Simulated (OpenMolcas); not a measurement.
## Multiconfigurational calculation for Cr³⁺

Cr³⁺, among 5 point charges of −2.5 e at 2.1 Å, trigonal bipyramid (D3h), axial distortion 0.91, whose field is part of the energies. Computed at this level: state-averaged SS-CASPT2, IPEA shift 0.25, imaginary shift 0.1 hartree, closed shells 3s 3p correlated, active space 3 electrons in the shell 3d, basis ANO-RCC-VDZP, DKH2 scalar Hamiltonian, spin-orbit coupling by RASSI with atomic mean-field integrals (OpenMolcas).

## Input file
```
&GATEWAY
Coord
1

Cr 0.0 0.0 0.0
Basis=ANO-RCC-VDZP
Group=NoSym
NoMove
AngMom=0.0 0.0 0.0
AMFI
XField
5 Angstrom 0
2.100000 0.000000 0.000000 -2.500000
-1.050000 1.818653 0.000000 -2.500000
-1.050000 -1.818653 0.000000 -2.500000
0.000000 0.000000 1.911000 -2.500000
0.000000 0.000000 -1.911000 -2.500000
&SEWARD
&RASSCF
FileOrb=start.orb
Symmetry=1
Spin=4
nActEl=3 0 0
Inactive=9
Ras2=5
CIRoot=10 10 1
SDav=10
CIMx=300
Iter=120 100
PrWF=0.3
OrbListing=Nothing
MaxOrb=0
>>> COPY $Project.JobIph JOB001
&RASSCF
FileOrb=start.orb
Symmetry=1
Spin=2
nActEl=3 0 0
Inactive=9
Ras2=5
CIRoot=40 40 1
SDav=40
CIMx=300
Iter=120 100
PrWF=0.3
OrbListing=Nothing
MaxOrb=0
>>> COPY $Project.JobIph JOB002
&RASSI
NrOfJobIphs=2 10 40
1 2 3 4 5 6 7 8 9 10
1 2 3 4 5 6 7 8 9 10 11 12 13 14 15 16 17 18 19 20 21 22 23 24 25 26 27
28 29 30 31 32 33 34 35 36 37 38 39 40
IphNames
JOB001
JOB002
EJob
SpinOrbit
DIPRint=1.0
SOCoupling=1000.0
Subsets=2
Property=9
'ANGMOM' 1 'ANGMOM' 2 'ANGMOM' 3 'MLTPL  1' 1 'MLTPL  1' 2 'MLTPL  1' 3
'AMFI' 1 'AMFI' 2 'AMFI' 3
SOProperty=3
'ANGMOM' 1 'ANGMOM' 2 'ANGMOM' 3
>>> COPY JOB001 $Project.JobIph
&CASPT2
Multistate=10 1 2 3 4 5 6 7 8 9 10
NoMult
Frozen=5
IPEA=0.25
Imaginary=0.1
MaxIter=60
WThr=0.0 0.3 0.05
PrWF=0.5
NoMix
>>> COPY JOB002 $Project.JobIph
&CASPT2
Multistate=40 1 2 3 4 5 6 7 8 9 10 11 12 13 14 15 16 17 18 19 20 21 22
23 24 25 26 27 28 29 30 31 32 33 34 35 36 37 38 39 40
NoMult
Frozen=5
IPEA=0.25
Imaginary=0.1
MaxIter=60
WThr=0.0 0.3 0.05
PrWF=0.5
NoMix
```

The file start.orb holds starting orbitals from an earlier step. A driver script formed the levels outside the program, from RASSI's spin-orbit matrix and the CASPT2 energies (for multi-state variants, the effective Hamiltonian), averaged over the components of each term or state. The log and the time are those of the CASPT2 step.

Hardware: 1 thread of Arm Neoverse V1, 24 GiB of memory available, shared host.

Command:
```bash
OMP_NUM_THREADS=1 MOLCAS_MEM=1689 MOLCAS_PROJECT=a pymolcas a.inp > a.log  # once for each step of the input, in one work folder
```

## Log (extracts)
```
--- CASPT2 ---
Orbital specifications:
      -----------------------

      Symmetry species                           1
                                                 a
      Frozen orbitals                            5
      Inactive orbitals                          4
      Active orbitals                            5
      Secondary orbitals                        20
      Deleted orbitals                           0
      Number of basis functions                 34
Type of calculation                        SS-CASPT2
      Fock operator                              state-specific
      IPEA shift                                 0.25
      Real shift                                 0.00
      Imaginary shift                            0.10
      The input orbitals will be transformed to quasi-canonical
Reference energy:       -1057.6100245691
      E2 (Non-variational):      -0.2581612910
      Shift correction:          -0.0000895415
      E2 (Variational):          -0.2582508325
      Total energy:           -1057.8682754016
      Residual norm:              0.0000003296
      Reference weight:           0.95813
      Contributions to the CASPT2 correlation energy
      Active & Virtual Only:         -0.0171159620
      One Inactive Excited:          -0.1121598508
      Two Inactive Excited:          -0.1288854782
Reference energy:       -1057.6100245668
      E2 (Non-variational):      -0.2573793648
      Shift correction:          -0.0000865344
      E2 (Variational):          -0.2574658992
      Total energy:           -1057.8674904660
      Residual norm:              0.0000002589
      Reference weight:           0.95854
      Contributions to the CASPT2 correlation energy
      Active & Virtual Only:         -0.0168086145
      One Inactive Excited:          -0.1117030162
      Two Inactive Excited:          -0.1288677341
::    CASPT2 Root  1     Total energy:  -1057.86827540
::    CASPT2 Root  2     Total energy:  -1057.86749047
::    CASPT2 Root  3     Total energy:  -1057.86677898
::    CASPT2 Root  4     Total energy:  -1057.86677853
::    CASPT2 Root  5     Total energy:  -1057.84845247
::    CASPT2 Root  6     Total energy:  -1057.83795129
::    CASPT2 Root  7     Total energy:  -1057.83777005
::    CASPT2 Root  8     Total energy:  -1057.79337861
::    CASPT2 Root  9     Total energy:  -1057.79337981
::    CASPT2 Root 10     Total energy:  -1057.75681431
--- CASPT2 ---
Orbital specifications:
      -----------------------

      Symmetry species                           1
                                                 a
      Frozen orbitals                            5
      Inactive orbitals                          4
      Active orbitals                            5
      Secondary orbitals                        20
      Deleted orbitals                           0
      Number of basis functions                 34
Type of calculation                        SS-CASPT2
      Fock operator                              state-specific
      IPEA shift                                 0.25
      Real shift                                 0.00
      Imaginary shift                            0.10
      The input orbitals will be transformed to quasi-canonical
Reference energy:       -1057.5273338017
      E2 (Non-variational):      -0.2720733321
      Shift correction:          -0.0002220149
      E2 (Variational):          -0.2722953470
      Total energy:           -1057.7996291488
      Residual norm:              0.0000004278
      Reference weight:           0.95032
      Contributions to the CASPT2 correlation energy
      Active & Virtual Only:         -0.0229339640
      One Inactive Excited:          -0.1176116759
      Two Inactive Excited:          -0.1315276923
Reference energy:       -1057.5273338016
      E2 (Non-variational):      -0.2720995727
      Shift correction:          -0.0002152324
      E2 (Variational):          -0.2723148051
      Total energy:           -1057.7996486067
      Residual norm:              0.0000003942
      Reference weight:           0.95044
      Contributions to the CASPT2 correlation energy
      Active & Virtual Only:         -0.0228521421
      One Inactive Excited:          -0.1176668267
      Two Inactive Excited:          -0.1315806039
::    CASPT2 Root  1     Total energy:  -1057.79962915
::    CASPT2 Root  2     Total energy:  -1057.79964861
::    CASPT2 Root  3     Total energy:  -1057.79628229
::    CASPT2 Root  4     Total energy:  -1057.79633953
::    CASPT2 Root  5     Total energy:  -1057.79612393
::    CASPT2 Root  6     Total energy:  -1057.79626398
::    CASPT2 Root  7     Total energy:  -1057.79127233
::    CASPT2 Root  8     Total energy:  -1057.79128258
::    CASPT2 Root  9     Total energy:  -1057.79408336
::    CASPT2 Root 10     Total energy:  -1057.79410690
::    CASPT2 Root 11     Total energy:  -1057.78850836
::    CASPT2 Root 12     Total energy:  -1057.78558905
::    CASPT2 Root 13     Total energy:  -1057.78558552
::    CASPT2 Root 14     Total energy:  -1057.77907978
::    CASPT2 Root 15     Total energy:  -1057.76268069
::    CASPT2 Root 16     Total energy:  -1057.76287446
::    CASPT2 Root 17     Total energy:  -1057.76987883
::    CASPT2 Root 18     Total energy:  -1057.76991658
::    CASPT2 Root 19     Total energy:  -1057.76806672
::    CASPT2 Root 20     Total energy:  -1057.75215278
::    CASPT2 Root 21     Total energy:  -1057.75215470
::    CASPT2 Root 22     Total energy:  -1057.74563522
::    CASPT2 Root 23     Total energy:  -1057.74568025
::    CASPT2 Root 24     Total energy:  -1057.74409103
::    CASPT2 Root 25     Total energy:  -1057.73644475
::    CASPT2 Root 26     Total energy:  -1057.73644233
::    CASPT2 Root 27     Total energy:  -1057.72129801
::    CASPT2 Root 28     Total energy:  -1057.72114644
::    CASPT2 Root 29     Total energy:  -1057.69709959
::    CASPT2 Root 30     Total energy:  -1057.69691751
```

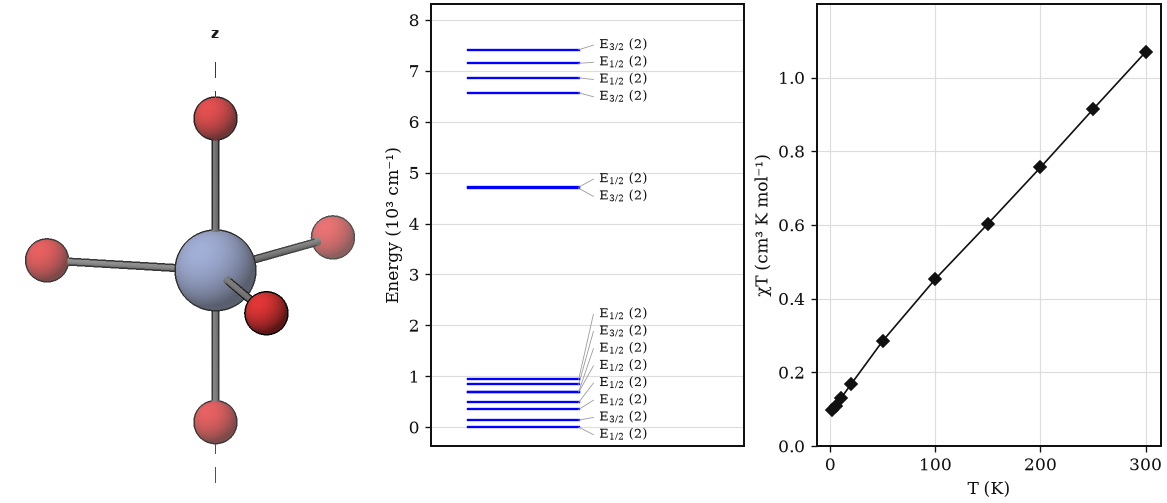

Cr³⁺ (3d³) among 5 point charges of −2.5 e at 2.1 Å, arranged as: trigonal bipyramid (D3h), axial distortion 0.91, with its levels and susceptibility. Labels give the representation in O, Td, D4 or D3 as the site allows (double group for half-integer spin) where it could be assigned and, in brackets, the degeneracy; spin-free states, where drawn, share the zero of the spin-orbit levels. Powder susceptibility by Van Vleck's formula. The ground level is E₁/₂, a Kramers doublet, 100 % from states of spin multiplicity 4. Its principal g values are 0.14, 0.14 and 1.68, easy-axis. The next level lies at 138 cm⁻¹ (E₃/₂). χT is 0.0974 cm³ K mol⁻¹ at 2 K and 1.07 at 300 K, an effective moment of 2.92 μB.

## Key numbers

```
                                 quantity                value
                                  outcome            converged
      energy of the lowest spin-free term  −1057.86788 hartree
    energy of the lowest spin-orbit level  −1057.86978 hartree
                CASPT2 correlation energy      −0.2579 hartree
largest spread among components of a term           172.3 cm⁻¹
                  lowest reference weight                0.945
                                wall time                4.6 s
```

## Notes

The components of ⁴E, which symmetry makes degenerate, are split by 172 cm⁻¹ in CASPT2. This is an artefact; the levels of such states rest on averages and are uncertain by about as much. Caveats: point charges lack covalency, field too small at true ligand charges.
